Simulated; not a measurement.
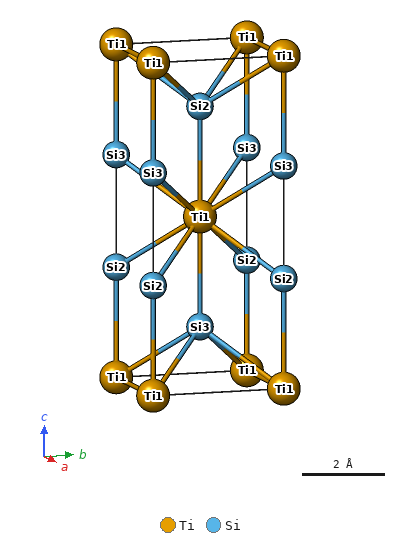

Fig. 1: The structure (ball-and-stick view of the cell 2 times as large as that of the calculation, set on its symmetry axes, seen slightly off an axis; atoms are numbered from 1 in the order of the input).

**Single-point calculation of TiSi2**

- system: TiSi2 (Immm, 3 atoms in the cell)
- method: DFT LDA, scalar-relativistic, plane waves, PAW, PAW set soft_1, no spin polarisation

The structure derives from a Materials Project entry. Figures and captions count atoms from 1; the log counts them from 0 in places.

### Input
```yaml
crystal:
  lattice:
    - [-1.4540925019, 1.685218244, 4.1375118505]
    - [1.4540925019, -1.685218244, 4.1375118505]
    - [1.4540925019, 1.685218244, -4.1375118505]
  atoms:
    - { symbol: Ti, position: [0.0, 0.0, 0.0] }
    - { symbol: Si, position: [0.3309289791, 0.3309289791, 0.0] }
    - { symbol: Si, position: [0.6690710209, 0.6690710209, 0.0] }
basis:
  ecutwfc: 520.0
kpoints:
  mp_grid: { grid: [20, 20, 20] }
hamiltonian:
  xc: lda
  pseudopotentials: { kind: paw, paw: { folder: soft_1 } }
scf:
  occupations: { method: gaussian, width: 0.15 }
output:
  forces: true
  stress: true
  eigenvalues: true
  write_density: true
  write_potential: true
  elf: true
  volumetric_format: npy
```

Machine: 2 threads of Arm Neoverse N1, 98 GiB of memory available, shared host.

Launched with:
```bash
dft run input.yaml --threads 2 --pin off --max-ram 4096MiB --backend cpu --events-out ev --progress --plain --runs-dir out
```

### Output
```
Warning: [file] the record states the generating functional pbe (its physics header spells it `PBE`), which answers neither for hamiltonian.xc's functional nor for the lda family's — results may be inconsistent (PPs are generated against a specific XC)
Warning: [file] the record states the generating functional pbe (its physics header spells it `PBE`), which answers neither for hamiltonian.xc's functional nor for the lda family's — results may be inconsistent (PPs are generated against a specific XC)
Engine: dft, aarch64-unknown-linux-gnu
Pseudopotentials: kind: paw
Pseudopotential: Ti, paw, valence charge 12, recommended cutoff 420 eV (normal), [file]
Pseudopotential: Si, paw, valence charge 4, recommended cutoff 420 eV (normal), [file]
Functional definition: SPW92
  exchange = slater_x
  correlation = pw_c
Crystal: 3 atoms, lattice volume = 40.555 Å³
Basis set: ecut = 520 eV, 1121 PW (Γ)
Bands: 14, of which v1, the nominal top of the filled ones, is band 10 counted from 1 (9 counted from 0)
Symmetry: 8 space group operations
Space group: Immm (ITA 71), of the structure as read, at distance tolerance 3.4e-5 Å
k-points: 1166 of 8000
Non-local potential: Ti, projectors of the file, l = 0: 3, l = 1: 2, l = 2: 3, l = 3: 1
Non-local potential: Si, projectors of the file, l = 0: 2, l = 1: 2, l = 2: 1
PAW form: soft (Blöchl's): semilocal exchange-correlation on the pseudo side does not see the compensation charge
PAW frozen core: Ti, regenerated for the run's functional, and the local potential with it (the file was generated under x = pbe(κ = 0.804, μ = 0.2195149727645171), c = pbe(β = 0.06672455060314922))
PAW frozen core: Si, regenerated for the run's functional, and the local potential with it (the file was generated under x = pbe(κ = 0.804, μ = 0.2195149727645171), c = pbe(β = 0.06672455060314922))
PAW one-centre angular grid: Ti, 590 points (default); XC on 64 Gauss nodes
PAW one-centre angular grid: Si, 110 points (default); XC on 64 Gauss nodes
Initial density: superposition of atomic densities (chi_scale 0.1, normalization cell, long waves kept (reshape's long-wave potential 0.00 eV rms))
Initial wavefunctions: pseudopotential atomic-orbital guess
Functional: x = slater, c = lda
SCF iter   1: F=—  HF=-3669.504535 eV  |F-HF|=—  |Δ(HF+E_count)|=         —  Δρ=3.82e-2  dr2=1.43e0  ethr=3.10e-3  ⟨swp⟩=5.1  Hψ=91266  notcnv=0
preconditioner: auto → Kerker (q_TF=auto, 2.425 Å⁻¹)  [metal: Δε(μ)=0.003 eV  Ē_g=6.666 eV  σ=0.150 eV  W_gap=0.01  n_scr=10 (ndim 8)  ℏωp=20.2 eV  f_vac=0.000  D(μ)=1.29/eV (n_scr^D=10)]
SCF iter   2: F=—  HF=-3669.236139 eV  |F-HF|=—  |Δ(HF+E_count)|=   2.68e-1  Δρ=2.43e-2  dr2=3.51e-1  ethr=3.10e-3  ⟨swp⟩=2.0  Hψ=29916  notcnv=0  defer=200
SCF iter   3: F=—  HF=-3669.128632 eV  |F-HF|=—  |Δ(HF+E_count)|=   1.08e-1  Δρ=1.29e-2  dr2=1.27e-1  ethr=1.76e-3  ⟨swp⟩=2.9  Hψ=31977  notcnv=0  defer=200
SCF iter   4: F=—  HF=-3669.102777 eV  |F-HF|=—  |Δ(HF+E_count)|=   2.59e-2  Δρ=1.59e-3  dr2=6.81e-4  ethr=6.37e-4  ⟨swp⟩=2.2  Hψ=24752  notcnv=0  defer=200
SCF iter   5: F=—  HF=-3669.102522 eV  |F-HF|=—  |Δ(HF+E_count)|=   2.55e-4  Δρ=3.48e-4  dr2=4.93e-5  ethr=3.41e-6  ⟨swp⟩=2.1  Hψ=28630  notcnv=0  defer=187
SCF iter   6: F=—  HF=-3669.102514 eV  |F-HF|=—  |Δ(HF+E_count)|=   7.71e-6  Δρ=4.27e-5  dr2=4.66e-7  ethr=2.47e-7  ⟨swp⟩=2.1  Hψ=19732  notcnv=0  defer=187
SCF iter   7: F=-3669.102514 eV  HF=-3669.102514 eV  |F-HF|=5.48e-8  |Δ(HF+E_count)|=   2.88e-8  Δρ=1.20e-5  dr2=6.54e-8  ethr=5.00e-10  ⟨swp⟩=9.0  Hψ=111297  notcnv=0
SCF 1 converged in 7 iterations: F = -3669.102514 eV  dr2 = 6.54e-8
  greatest PAW one-centre occupation: 0.998 electrons in one spin orbital (limit 2), on the Ti atom at site 0 (counted from 0), in its partial waves of l = 0
SCF converged after 7 iterations
Free energy (F): -3669.102514 eV
Harris-Foulkes:  -3669.102514 eV  (|F-HF|=5.48e-8)
Internal energy: -3669.088141 eV  (E = F + TS)
E sigma→0 (E₀):  -3669.095328 eV
Entropy (-TS):   -0.014373 eV (-4.791 meV/atom)
Fermi energy:    12.775514 eV
--- Per-component energies (eV) ---
  E_band       = -98.781215
  E_kinetic    = 370.046272
  E_local      = -1062.231033  (includes V_loc(G=0)·N_el)
  E_nonlocal   = 112.073493
  E_hartree    = 453.623823
  E_xc         = -231.734232
  E_vxc        = -247.145163  (∫ρ·V_xc dr)
  E_paw        = -1963.672146  (= ΣΔE_a)
  E_vpaw       = -178.782503  (= ΣTr[D̂ρ^β])
  E_aug_tail   = -0.000003  (compensation charges beyond the density's cutoff)
  E_ewald      = -1347.688927
  E_core_change = 0.494612  (= ΣΔE_core)
  E_smearing   = -0.014373  (= −TS)
  E_closure    = 0.000000  (closes the sum)
  Σ components = -3669.102514   (vs F -3669.102514, Δ=0.00e0)
--- Forces (eV/Å), atoms counted from 1 ---
  atom   1  Ti    -0.00000000     0.00000000     0.00000000
  atom   2  Si     0.00000000    -0.00000000    -0.01385570
  atom   3  Si    -0.00000000     0.00000000     0.01385570
  max |Σ_I F_I| component: 1.73e-18 eV/Å
--- Stress (GPa, compression-positive) ---
       -0.087127       0.000000       0.000000
        0.000000       0.087752      -0.000000
        0.000000      -0.000000       0.037811
  P = ⅓ Tr σ = 0.0128 GPa (0.128 kbar)
--- Band table (eV; the first three rows and the last of 1166) ---
  k-point 0: bands = ["-42.7189", "-19.3825", "-19.3585", "-19.0821", "0.0188", "7.8884", "8.7758", "10.6229", "12.0967", "13.5491", "15.0309", "15.2763", "16.0889", "16.8169"]
  k-point 1: bands = ["-42.7175", "-19.3810", "-19.3603", "-19.0920", "0.0963", "7.9550", "8.7290", "10.5617", "12.0923", "13.3317", "14.8941", "15.1393", "16.3572", "16.7937"]
  k-point 2: bands = ["-42.7137", "-19.3766", "-19.3656", "-19.1205", "0.3273", "8.1438", "8.5970", "10.3957", "12.0814", "12.8402", "14.2065", "15.2974", "16.7048", "16.7366"]
  k-point 1165: bands = ["-42.7185", "-19.3966", "-19.3595", "-19.0826", "1.2504", "3.7972", "11.4546", "11.5796", "12.4189", "13.2579", "14.8244", "15.3376", "15.3573", "16.7546"]
```

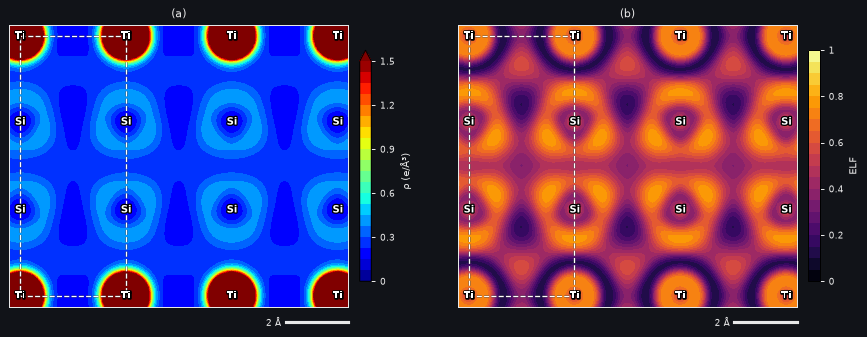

Fig. 2: (a) valence electron density; (b) ELF on the (100) plane of the conventional cell. Ti–Si (2.74 Å): ρ is about 0.28 e/Å³ halfway; the ELF is about 0.45 at the midpoint. Away from the nuclei the density in this plane falls to 0.17 e/Å³ at its lowest. The strong features right at Ti lie inside the PAW spheres (semicore, d or f shells) and say nothing about bonding. In a PAW calculation such maps are meaningful between the atoms, not at the nuclei.

### Results in brief

| quantity | value |
| --- | --- |
| outcome | converged |
| space group (tolerance 0.01 Å) | Immm (71) |
| electrons treated | 20 |
| free energy | −3669.1025 eV |
| Fermi energy | 12.776 eV |
| gap on the k-point mesh | none (metallic) |
| pressure | 0.01 GPa |
| largest force (length of the vector) | 0.014 eV/Å |
| wall time | 68 s (CPU time 2.2 min) |
| peak memory | 0.96 GiB |

### Notes

The program warns: the PAW datasets were made with another functional.
